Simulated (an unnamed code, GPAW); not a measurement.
**Energy-loss spectra of VO2 (model structure) at finite momentum**

What would EELS show for VO2 (model structure) at finite q? The structure is a model built here, which may or may not match a known phase. The cell is first relaxed with the unnamed code.

Main program and level: GPAW 26.7.0; DFT, revPBE, plane-wave PAW (GPAW data sets), scalar-relativistic, RPA, finite momentum transfer.

## 1. Starting point

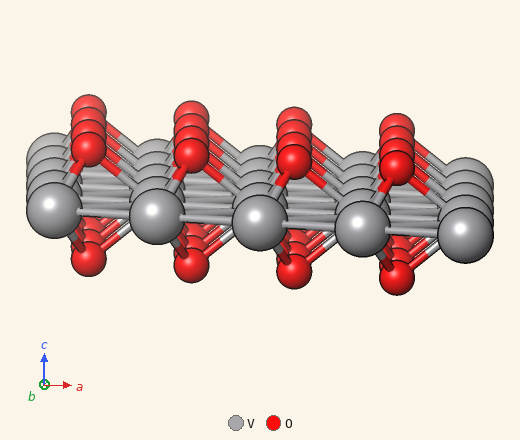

Start, viewed nearly edge on; vanadium grey, oxygen red. 4×4×1 cells are drawn. Some periodic images of atoms are drawn too.

The cell holds 3 atoms: 1 V and 2 O. Its edges and angles: a = 2.571 Å, b = 2.571 Å, c = 28.578 Å, α = 90.0°, β = 90.0°, γ = 120.0°. All S replaced by O in a single layer of VS2. Vacuum lies along c. The height across the vacuum is the one that the program set for its solve, not the one typed.

## 2. Relaxation

The structure was built or cut out here, so it is relaxed before any spectrum is computed.

This step: DFT, revPBE, plane-wave PAW, default files, scalar-relativistic, relaxation (unnamed code).

Input file input.yaml:

```yaml
crystal:
  lattice:
    - [2.5713309476, -2.9e-09, 0.0]
    - [-1.2856654713, 2.2268379236, 0.0]
    - [0.0, 0.0, 18.96166474]
  atoms:
    - { symbol: V, position: [0.0, 0.0, 0.5], spin: 2.0 }
    - { symbol: O, position: [0.3333333333, 0.6666666667, 0.56299323] }
    - { symbol: O, position: [0.3333333333, 0.6666666667, 0.43700677] }
  periodic: [true, true, false]
magnetization:
  spin_polarized: true
kpoints:
  mp_grid: { grid: [10, 10, 1] }
scf:
  occupations: { method: fermi_dirac, width: 0.05 }
hamiltonian:
  xc: revpbe
output:
  forces: true
  stress: true
  write_density: true
  write_potential: true
  elf: true
  volumetric_format: npy
relax:
  f_tol: 0.02
  max_steps: 50
  cell: {}
```

Command:

```
$ dft run input.yaml --threads 1 --pin off --max-ram 4096MiB --backend cpu --events-out ev --progress --plain --runs-dir out
```

Numbers of over 12 decimals in the logs are rounded to 6 here.

The program printed:

```text
[...]
cell:  # Å, volume = 188.1061 Å³
    - [2.756903, -3.102190073058316e-9, 0]
    - [-1.378452, 2.387548, 0]
    - [0, 0, 28.577826]
  atoms:
    - { symbol: V, position: [-4.934324553817781e-17, -2.4671622769088907e-17, 0.331755] }
    - { symbol: O, position: [0.333333, 0.666667, 0.371544] }
    - { symbol: O, position: [0.333333, 0.666667, 0.291966] }
[key lines of the parts left out:]
SCF converged after 6 iterations
Magnetization: 0.6430 μB (12.8215 up, 12.1785 down)
Free energy (F): -4054.329934 eV
Fermi energy:    -7.463599 eV
P = ½ c Tr σ = 0.0059 N/m
```

Wall time 73 s (1 thread of Arm Neoverse V2, shared host); peak memory 0.44 GiB.

With the open boundary the program solves in a cell lengthened to 28.6 Å along the normal; volumes below are of that cell.

The steps of the relaxation:

```csv
step,energy less that of the first step (eV),largest force component (eV/Å),volume (Å³)
1,0.0000,0.5619,163.63
2,-0.4907,0.6610,179.98
3,-0.5326,0.2855,184.66
4,-0.5363,0.0117,186.12
5,-0.5362,0.0002,186.24
6*,-0.5830,0.0070,186.24
7,-0.5844,0.0009,187.91
8,-0.5842,0.0002,188.11
9*,-0.5856,0.0001,188.11
```

Relaxation steps marked * repeat the geometry before them on a plane-wave basis chosen anew for their cell, so energy and pressure can jump there.

Forces are held to the 12 operations that the run works with; a distortion that breaks them can't arise in this run.

```csv
cell as run,before,after,change
a (Å),2.571,2.757,+7.2 %
b (Å),2.571,2.757,+7.2 %
```

The atoms that moved most (Å, along periodic axes as changes of fractional coordinates times the final cell, across vacuum about the mean position):

```csv
atom,dx,dy,dz,length
O2,0.000,0.000,-0.057,0.057
O3,0.000,0.000,0.057,0.057
```

The relaxed structure:

```xyz
3
Lattice="2.7569 0.0000 0.0000 -1.3785 2.3875 0.0000 0.0000 0.0000 28.5778" Properties=species:S:1:pos:R:3
V     0.0000    0.0000    9.4808
O     0.0000    1.5917   10.6179
O     0.0000    1.5917    8.3437
```

The relaxation ends with a largest force component of 1.3e-4 eV/Å.

## 3. Ground state

The self-consistent density comes first; it also tells whether there is a gap, which decides the occupations and the need for a Drude term.

This step: DFT, revPBE, plane-wave PAW (GPAW data sets), scalar-relativistic, ground state (GPAW 26.7.0).

The cell differs from the one that the last finished run ended in (c 28.578 → 18.962 Å).

Input file gs.py:

```python
from ase import Atoms
from ase.dft.bandgap import bandgap
from gpaw import GPAW, PW, FermiDirac

atoms = Atoms(['V', 'O', 'O'],
              cell=[[2.756903341519, -0.000000003080, 0.000000000000],
                    [-1.378451668092, 2.387548331074, 0.000000000000],
                    [0.000000000000, 0.000000000000, 18.961664740000]],
              scaled_positions=[[1.000000000000, 1.000000000000, 0.500000000000],
                                [0.333333333333, 0.666666666667, 0.559967629200],
                                [0.333333333333, 0.666666666667, 0.440032370800]],
              pbc=[True, True, False])
atoms.set_initial_magnetic_moments([2.0, 0.0, 0.0])
atoms.calc = GPAW(mode=PW(450), xc='revPBE', kpts={'size': (9, 9, 1), 'gamma': True},
                  occupations=FermiDirac(0.05), maxiter=150, txt='gs.txt')
print('energy (eV)', atoms.get_potential_energy())
print('Fermi level (eV)', atoms.calc.get_fermi_level())
print('valence electrons', atoms.calc.get_number_of_electrons())
print('gap (eV)', bandgap(atoms.calc, output=None)[0])
print('direct gap (eV)', bandgap(atoms.calc, direct=True, output=None)[0])
print('moments', atoms.get_magnetic_moments().round(3).tolist())
atoms.calc.write('gs.gpw')
```

Command:

```
$ OMP_NUM_THREADS=1 python gs.py
```

The program printed:

```text
__  _  _
 | _ |_)|_||  |
 |__||  | ||/\| - 26.7.0

Versions:
  Python: 3.12.14
  ASE:    3.29.0
  Numpy:  2.5.5
  Scipy:  1.18.1
  Libxc:  7.0.0

Input parameters:
  mode=PW(ecut=450.000000),
  kpts=MonkhorstPack(size=(9, 9, 1), gamma=True),
  maxiter=150,
  occupations=Occupations(name='fermi-dirac', width=0.05, fixmagmom=False),
  xc=XC(name='revPBE')

Diagonalizing LCAO Hamiltonian
Converting LCAO to pw mode

[...]
|          5 |       -22.104 |     1.000 |       -22.111 |     1.000 |
[...]
|         19 |         2.847 |     0.000 |         2.937 |     0.000 |
|         20 |         3.648 |     0.000 |         3.738 |     0.000 |

No gap
No difference between direct/indirect transitions
vacuum-level: 3.252  # V

--- standard output ---
energy (eV) -22.189773
Fermi level (eV) -4.201315
valence electrons 25.0
gap (eV) 0.0
direct gap (eV) 0.0
moments [0.64, -0.009, -0.009]
[key lines of the parts left out:]
Converged in 14 steps
Free energy:     -22.196842
dipole moment: (-4.322194, -5.306773, 0.000005)  # |e|*Ang
```

This step gave:

```
energy       : -22.19 eV
Fermi energy : -4.201 eV
electrons    : 25
site moments : 0.64, -0.009, -0.009 μB
```

There are states at the Fermi level within the smearing, so the occupations stay smeared.

## 4. Bands for the response

The response needs many more empty bands than the density does.

This step: DFT, revPBE, plane-wave PAW (GPAW data sets), scalar-relativistic, bands at fixed density (GPAW 26.7.0).

Input file nscf.py:

```python
from ase.dft.bandgap import bandgap
from gpaw import GPAW, FermiDirac

calc = GPAW('gs.gpw').fixed_density(kpts={'size': (32, 32, 1), 'gamma': True}, nbands=47, convergence={'bands': 41},
                                    occupations=FermiDirac(0.05), txt='nscf.txt')
print('gap (eV)', bandgap(calc, output=None)[0])
print('direct gap (eV)', bandgap(calc, direct=True, output=None)[0])
print('top band over the Fermi level (eV)', min(calc.get_eigenvalues(kpt=k)[40] for k in range(len(calc.get_ibz_k_points()))) - calc.get_fermi_level())
calc.write('full.gpw', mode='all')
```

Command:

```
$ OMP_NUM_THREADS=1 python nscf.py
```

The program printed:

```text
Diagonalizing LCAO Hamiltonian
Converting LCAO to pw mode
convergence criteria:
- Maximum integral of absolute [eigenst]ate change: 4e-08 eV^2 / valence electron
maximum number of iterations: 150

SCF iterations
|iter     |      energy | eigst |  dens |  magmom |
|iter:   1||             | +3.35 |       |  +0.7178|
|iter:   2||             | +2.05 |       |  +0.7178|
|iter:   3||             | +1.21 |       |  +0.7178|
[...]
|iter:  14||             | -6.80 |       |  +0.7178|
|iter:  15||             | -7.33 |       |  +0.7178|
|iter:  16||             | -7.97c|       |  +0.7178|
SCF steps: 16
  __  _  _
 | _ |_)|_||  |
 |__||  | ||/\| - 26.7.0

Versions:
  Python: 3.12.14
  ASE:    3.29.0
  Numpy:  2.5.5
  Scipy:  1.18.1
  Libxc:  7.0.0

Input parameters:
  mode=PW(ecut=450.000000),
  convergence={'bands': 41},
  gpts=array([14, 14, 96]),
  kpts=MonkhorstPack(size=(32, 32, 1), gamma=True),
  maxiter=150,
  nbands=47,
  occupations=Occupations(name='fermi-dirac', width=0.05, fixmagmom=False),
  parallel={},
  xc=XC(name='revPBE')

--- standard output ---
gap (eV) 0.0
direct gap (eV) 0.0
top band over the Fermi level (eV) 20.729228
```

## 5. Loss at finite momentum

The inverse dielectric function at finite momentum is what electrons and inelastic X-rays measure.

This step: DFT, revPBE, plane-wave PAW (GPAW data sets), scalar-relativistic, RPA, finite momentum transfer (GPAW 26.7.0).

Input file eels.py:

```python
import numpy as np
from gpaw.response.df import DielectricFunction

df = DielectricFunction('full.gpw', frequencies={'type': 'nonlinear', 'domega0': 0.03, 'omega2': 8},
                        ecut=50,
                        eta=0.15,
                        nbands=41,
                        truncation='2D',
                        txt='df.txt')
for i, q_c in enumerate([[0.0937500000, 0.0937500000, 0.0000000000], [0.2500000000, 0.2500000000, 0.0000000000], [0.5000000000, 0.5000000000, 0.0000000000]]):
    df.get_eels_spectrum(xc='RPA', q_c=np.array(q_c), filename=f'eels_{i}.csv')
```

Command:

```
$ OMP_NUM_THREADS=1 python eels.py
```

The program printed:

```text
Using integrator: PointIntegrator
NonLinearFrequencyDescriptor(from 0.000 to 96.040 eV, 537 points)
Nonperiodic BCs:  [False False  True]
Using integrator: PointIntegrator
NonLinearFrequencyDescriptor(from 0.000 to 96.040 eV, 537 points)
Nonperiodic BCs:  [False False  True]
Using integrator: PointIntegrator

Calculating chi0 body with:
    Ground state adapter containing:
    Number of spins: 2
    Number of kpoints: 1024
    Number of irreducible kpoints: 102
    Number of completely occupied states: 12
    Number of partially occupied states: 13

    Linear response parametrization:
    q_c: [0.09375, 0.09375, 0.0]
    Number of frequency points: 537
    Planewave cutoff: 50.0
    Number of bands: 41
    Number of planewaves: 111
    Broadening (eta): 0.15

Integrating chi0 body.

Symmetries of q_c:
    Direct symmetries (Uq -> q): 2
    Indirect symmetries (TUq -> q): 2
In total 4 allowed symmetries.

528 groups of equivalent kpoints. 48.4375% reduction.

Integral kind: spectral function
```

Read-outs, printed or worked out from the files:

- centre of weight of the strongest loss peak in the window: 9.784 eV

The loss function −Im 1/ε(q,E) has structure finer than the step of the table below, so its rows give means over 1 eV, whole bins alone (the curve runs from 0 to 20.7 eV). Peaks (eV: height): q = 0.43 Å⁻¹ 9.8: 1.48; q = 1.14 Å⁻¹ 10.3: 0.392, 16.7: 0.162; q = 2.28 Å⁻¹ 7.0: 0.0201, 10.2: 0.0268, 13.1: 0.0843, 17.9: 0.0531.

The momentum lies along (0.50, 0.87, 0.00); shown as far as the bands summed reach, 21 eV; for a sheet the height is as the program scales it. Table of loss function −Im 1/ε(q,E) by energy loss; means over each step:

```csv
energy loss (eV),q = 0.43 Å⁻¹,q = 1.14 Å⁻¹,q = 2.28 Å⁻¹
1,0.0221,0.00188,0.00121
2,0.0189,0.00284,0.00256
3,0.0620,0.00775,0.00433
4,0.0488,0.0138,0.00767
5,0.0607,0.0267,0.0176
6,0.0671,0.0343,0.0168
7,0.0816,0.0320,0.0185
8,0.132,0.0355,0.0173
9,0.320,0.0530,0.0110
10,0.856,0.257,0.0183
11,0.327,0.194,0.0154
12,0.285,0.104,0.0226
13,0.268,0.122,0.0678
14,0.279,0.126,0.0374
15,0.307,0.125,0.0314
16,0.176,0.145,0.0385
17,0.169,0.151,0.0381
18,0.143,0.106,0.0471
19,0.164,0.0964,0.0419
20,0.205,0.0999,0.0439
```

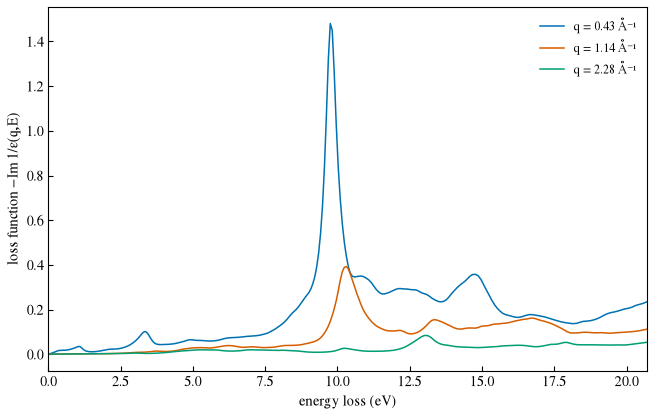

Loss function −Im 1/ε(q,E), plotted against energy loss.

## 6. Results

| Property | Result |
| --- | --- |
| centre of weight of the strongest loss peak in the window (loss at finite momentum, q = 0.43 per Å) | 9.78 eV |

What this shows: At q = 0.43 Å⁻¹ the loss function has distinct maxima near 9.8 eV and 14.7 eV. Heights and fine structure depend on the k-mesh and the broadening typed. The window ends at 21 eV, and stronger loss can lie above it. 

[Machine, clock and banner lines and Python warnings are left out of the logs.]

[Logs are printed without paths, hosts, clocks, repeated set-up lines and the standing remarks that a program may print on its own settings, such as how far it seeks lower states.]

[Hosts, paths, dates, database ids (printed as entryN), source tags and the programs' standing remarks are cut or masked in the printed files.]
